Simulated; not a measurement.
**Single-point calculation of CdCl₂**

- system: CdCl₂ (R-3m, 3 atoms in the cell)
- method: DFT, PBEsol, all-electron LAPW, scalar-relativistic; levels at fixed fractional wave vectors of a strained or displaced cell, no spin polarisation

The structure derives from an entry of the Crystallography Open Database. It belongs to a series of runs on one base structure; here: under 15 GPa.

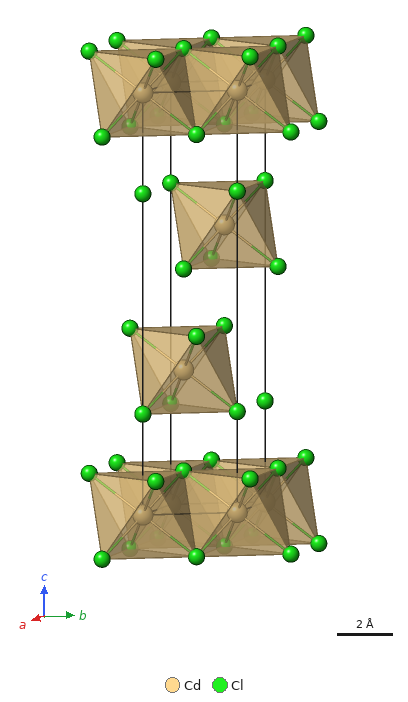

**Figure 1.** The structure (polyhedral view of the cell 3 times as large as that of the calculation, set on its symmetry axes, seen slightly off an axis; polyhedra are completed across the faces of the cell).

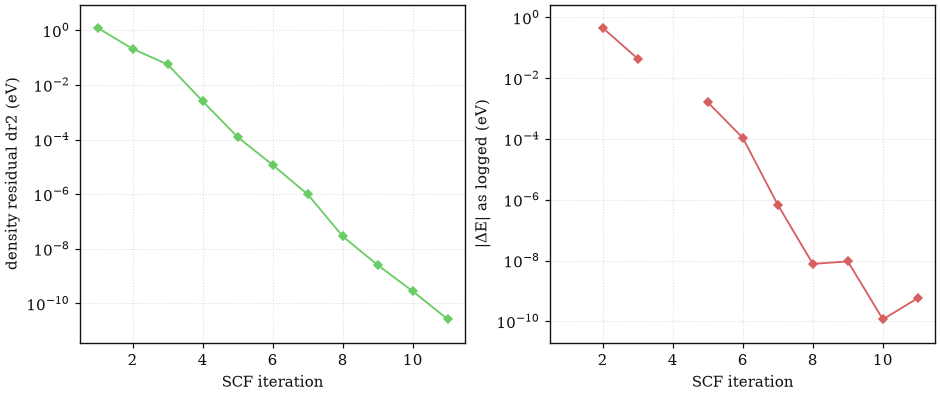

**Figure 2.** Convergence of the self-consistent field: density residual dr2 and size of the energy change against the SCF iteration. The residual falls at every step.

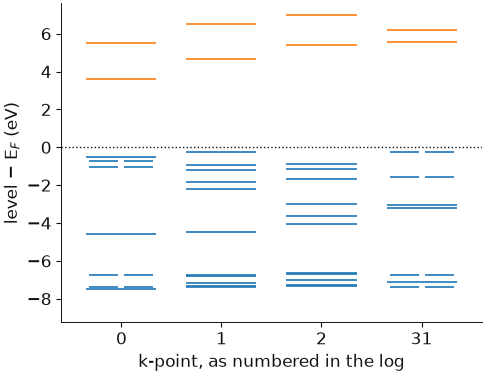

**Figure 3.** Kohn–Sham levels near the Fermi level (dotted) at the few k-points that the log prints; levels within 0.02 eV of each other stand side by side. Among these points the highest filled and lowest empty levels are 3.82 eV apart; the gap on the full mesh, 3.60 eV, has an edge at a point that isn't printed.

These pictures come from the run below.

Input file:
```yaml
crystal:
  lattice:
    - [1.77146901354, 1.02275811183, 5.17587112821]
    - [-1.77146901354, 1.02275811183, 5.17587112821]
    - [0.0, -2.04551622366, 5.17587112821]
  atoms:
    - { symbol: Cd, position: [0.0, 0.0, 0.0] }
    - { symbol: Cl, position: [0.239040809233, 0.239040809233, 0.239040809233] }
    - { symbol: Cl, position: [0.760959190767, 0.760959190767, 0.760959190767] }
kpoints:
  mp_grid: { grid: [6, 6, 6] }
scf:
  occupations: { method: fixed }
  convergence: { dr2_threshold: 1.0e-10 }
hamiltonian:
  xc: pbesol
  pseudopotentials: { kind: all_electron, lapw: { basis_error: 0.0005 } }
output:
  forces: true
  stress: true
  eigenstates:
    kpoints:
      - [0.0, 0.0, 0.0]
      - [0.5, 0.5, 0.5]
      - [0.0, 0.5, 0.5]
      - [0.5, 0.0, 0.5]
      - [0.5, 0.5, 0.0]
      - [-0.5, 0.0, 0.0]
      - [0.0, -0.5, 0.0]
      - [0.0, 0.0, -0.5]
  eigenvalues: true
```

Command:
```bash
dft run input.yaml --threads 1 --pin off --max-ram 3072MiB --backend cpu --events-out ev --progress --plain --runs-dir out
```

Output:
```
LAPW: plane waves up to 8.527 Å⁻¹, error target 5.0e-4 eV per atom; small_component_spin mean_spin; Cl in spheres of 1.113 Å, 15 of its electrons in bands, Dirac shells []; Cd in spheres of 1.403 Å, 20 of its electrons in bands, Dirac shells [] (how accurate: hamiltonian.pseudopotentials.lapw.basis_error, Limitations)
Engine: dft, aarch64-unknown-linux-gnu
Pseudopotentials: kind: all_electron
Pseudopotential: Cd, LAPW, valence charge 20, lapw/all_electron/scalar/gaussian/Cd, Koelling and Harmon's equation, gaussian nucleus
Pseudopotential: Cl, LAPW, valence charge 15, lapw/all_electron/scalar/gaussian/Cl, Koelling and Harmon's equation, gaussian nucleus
Functional definition: PBEsol
  exchange = pbesol_x
  correlation = pbesol_c
davidson cushion auto → on  (no smearing: the cushion is to keep the highest requested band from converging to the state above it; pin scf.eigensolver.cushion to override)
Crystal: 3 atoms, lattice volume = 56.265 Å³
Basis set: ecut = 277.0007372998746 eV, 585 PW (Γ), FFT grids on a1−a3, a2−a3, a3, exchange–correlation at level 2
Bands: 30, of which v1, the nominal top of the filled ones, is band 25 counted from 1 (24 counted from 0)
Symmetry: 12 space group operations
Space group: R-3m (ITA 166), of the structure as read, at distance tolerance 3.8e-5 Å
k-points: 32 of 216
Non-local potential: Cd, projectors of the file, none
Non-local potential: Cl, projectors of the file, none
Initial density: superposition of atomic densities (chi_scale 0.1, normalization cell, long waves kept (reshape's long-wave potential 0.16 eV rms))
Initial wavefunctions: plane waves of lowest kinetic energy (no species holds an atomic orbital)
Functional: x = pbesol(κ = 0.804, μ = 0.12345679012345678), c = pbesol(β = 0.046)
iter 1 solved again at ethr=2.46e-3 eV; its pass at ethr=1.00e-1 eV (dr2=1.23e0 eV) is discarded
SCF iter   1: F=—  HF=-177246.943155 eV  |F-HF|=—  |Δ(HF+E_count)|=         —  Δρ=3.29e-2  dr2=1.23e0  ethr=2.46e-3  ⟨swp⟩=2.0  Hψ=6419  notcnv=0
preconditioner: auto → Resta (q_TF=auto, 2.675 Å⁻¹)  ε∞=4.4  [insulator: Δε(μ)=4.004 eV  Ē_g=13.658 eV  n_scr=22 (ndim 8)  ℏωp=25.2 eV  f_vac=0.053  ε∞_Penn≈4.4]
SCF iter   2: F=—  HF=-177246.486900 eV  |F-HF|=—  |Δ(HF+E_count)|=   4.56e-1  Δρ=1.45e-2  dr2=2.10e-1  ethr=2.46e-3  ⟨swp⟩=3.0  Hψ=3035  notcnv=0
SCF iter   3: F=—  HF=-177246.442750 eV  |F-HF|=—  |Δ(HF+E_count)|=   4.41e-2  Δρ=7.49e-3  dr2=5.63e-2  ethr=4.20e-4  ⟨swp⟩=2.0  Hψ=2940  notcnv=0
iter 4 solved again at ethr=5.09e-6 eV; its pass at ethr=1.13e-4 eV (dr2=2.55e-3 eV) is discarded
SCF iter   4: F=—  HF=-177246.433932 eV  |F-HF|=—  |Δ(HF+E_count)|=         —  Δρ=1.94e-3  dr2=2.54e-3  ethr=5.09e-6  ⟨swp⟩=2.0  Hψ=5157  notcnv=0
the basis was enlarged: its passes take 87.6 KiB over the memory plan, 1 of 1 planned eigensolver slots
SCF iter   5: F=—  HF=-177246.432315 eV  |F-HF|=—  |Δ(HF+E_count)|=   1.62e-3  Δρ=5.15e-4  dr2=1.23e-4  ethr=5.09e-6  ⟨swp⟩=2.1  Hψ=2945  notcnv=0
SCF iter   6: F=—  HF=-177246.432423 eV  |F-HF|=—  |Δ(HF+E_count)|=   1.09e-4  Δρ=1.26e-4  dr2=1.18e-5  ethr=2.45e-7  ⟨swp⟩=3.2  Hψ=3129  notcnv=0
SCF iter   7: F=—  HF=-177246.432424 eV  |F-HF|=—  |Δ(HF+E_count)|=   6.82e-7  Δρ=3.33e-5  dr2=9.86e-7  ethr=2.37e-8  ⟨swp⟩=3.0  Hψ=3055  notcnv=0
SCF iter   8: F=—  HF=-177246.432424 eV  |F-HF|=—  |Δ(HF+E_count)|=   7.74e-9  Δρ=6.14e-6  dr2=2.86e-8  ethr=1.97e-9  ⟨swp⟩=3.0  Hψ=3113  notcnv=0
SCF iter   9: F=—  HF=-177246.432424 eV  |F-HF|=—  |Δ(HF+E_count)|=   9.37e-9  Δρ=1.76e-6  dr2=2.54e-9  ethr=5.72e-11  ⟨swp⟩=3.1  Hψ=3217  notcnv=0
SCF iter  10: F=—  HF=-177246.432424 eV  |F-HF|=—  |Δ(HF+E_count)|=  1.16e-10  Δρ=5.87e-7  dr2=2.79e-10  ethr=5.49e-12 (applied; sched 5.07e-12)  ⟨swp⟩=3.2  Hψ=3296  notcnv=0
SCF iter  11: F=-177246.432424 eV  HF=-177246.432424 eV  |F-HF|=2.91e-11  |Δ(HF+E_count)|=  5.82e-10  Δρ=1.67e-7  dr2=2.63e-11  ethr=5.12e-12 (applied; sched 1.00e-12)  ⟨swp⟩=3.0  Hψ=3062  notcnv=0
SCF 1 converged in 11 iterations: F = -177246.432424 eV  dr2 = 2.63e-11
NSCF: frozen V_eff on 8 k-points
SCF converged after 11 iterations
Free energy (F): -177246.432424 eV
Harris-Foulkes:  -177246.432424 eV  (|F-HF|=2.91e-11)
Internal energy: -177246.432424 eV  (E = F + TS)
E sigma→0 (E₀):  -177246.432424 eV
Fermi energy:    9.179357 eV
--- Per-component energies (eV) ---
  E_band       = -3450.318448
  E_kinetic    = 184610.706562
  E_xc         = -5638.491445
  E_electrostatic = -356218.647541  (all electrons and nuclei)
  E_smearing   = -0.000000  (= −TS)
  E_closure    = 0.000000  (closes the sum)
  E_atoms      = -177238.636511  (free atoms, spherical and without spin; not in F)
  Σ components = -177246.432424   (vs F -177246.432424, Δ=0.00e0)
  Basis errors (estimates in eV, not in F): energy 2.6e-4 per atom: plane waves 2.4e-4 (1.4e-4 summed), levels above the bands 0.0e0, relativity 1.6e-8, radial functions 2.1e-5, core shells 3.8e-7; eigenvalues (radial functions only) 6.2e-7; not estimated: angular momenta, meshes, grids; target (lapw.basis_error) 5.0e-4; muffin-tin radii Cl 1.113 Å, Cd 1.403 Å
--- Forces (eV/Å), atoms counted from 1 ---
  atom   1  Cd     0.00000000     0.00000000     0.00000000
  atom   2  Cl     0.00000000    -0.00000000    -0.00400755
  atom   3  Cl     0.00000000     0.00000000     0.00400755
  max |Σ_I F_I| component: 1.31e-31 eV/Å
--- Stress (GPa, compression-positive) ---
       15.013720       0.000000       0.000000
       -0.000000      15.013720       0.000000
        0.000000       0.000000      15.016814
  P = ⅓ Tr σ = 15.0148 GPa (150.148 kbar)
--- Band table (eV; the first three rows and the last of 32) ---
  k-point 0: bands = ["-235.3390", "-235.3390", "-174.5455", "-174.5455", "-174.5455", "-174.5455", "-174.5407", "-174.5407", "-91.4129", "-52.5440", "-52.5440", "-52.5269", "-6.2517", "-4.6647", "1.7089", "1.7806", "1.7806", "2.4188", "2.4188", "4.5813", "8.1402", "8.1402", "8.4551", "8.4551", "8.6571", "12.7783", "14.6913", "17.8915", "17.8915", "20.3363"]
  k-point 1: bands = ["-235.3390", "-235.3390", "-174.5455", "-174.5455", "-174.5455", "-174.5455", "-174.5407", "-174.5407", "-91.4128", "-52.5453", "-52.5444", "-52.5268", "-6.0355", "-4.7005", "1.7962", "1.8553", "1.9875", "2.3704", "2.4133", "4.7232", "6.9622", "7.3609", "7.9848", "8.2633", "8.9085", "13.8461", "15.6705", "17.0526", "18.4423", "19.6091"]
  k-point 2: bands = ["-235.3390", "-235.3390", "-174.5455", "-174.5455", "-174.5455", "-174.5455", "-174.5407", "-174.5407", "-91.4127", "-52.5480", "-52.5451", "-52.5265", "-5.5391", "-4.7738", "1.8702", "1.9128", "2.1618", "2.4914", "2.5285", "5.1427", "5.5529", "6.1955", "7.5079", "8.0546", "8.3135", "14.5588", "16.1473", "17.5587", "18.9288", "19.2712"]
  k-point 31: bands = ["-235.3390", "-235.3390", "-174.5455", "-174.5455", "-174.5455", "-174.5455", "-174.5407", "-174.5407", "-91.4129", "-52.5440", "-52.5440", "-52.5269", "-5.6369", "-5.4812", "1.8024", "1.8024", "2.0515", "2.4224", "2.4224", "5.9667", "6.1521", "7.6027", "7.6027", "8.9558", "8.9558", "14.7329", "15.3817", "18.6744", "18.8535", "18.8535"]
```

Results in brief:

| quantity | value |
| --- | --- |
| outcome | converged |
| space group (tolerance 0.01 Å) | R-3m (166) |
| electrons in bands (core shells apart) | 50 |
| free energy | −177246.4324 eV |
| Fermi energy | 9.179 eV |
| gap on the k-point mesh | 3.60 eV |
| pressure | 15.01 GPa |
| largest force (length of the vector) | 0.004 eV/Å |
| hardware | 1 thread of Arm Neoverse V2, 24 GiB of memory available, shared host |
| wall time | 17 s |
| peak memory | 0.36 GiB |

The cell is under a pressure of 15.0 GPa at this level, so it is not at its equilibrium volume.
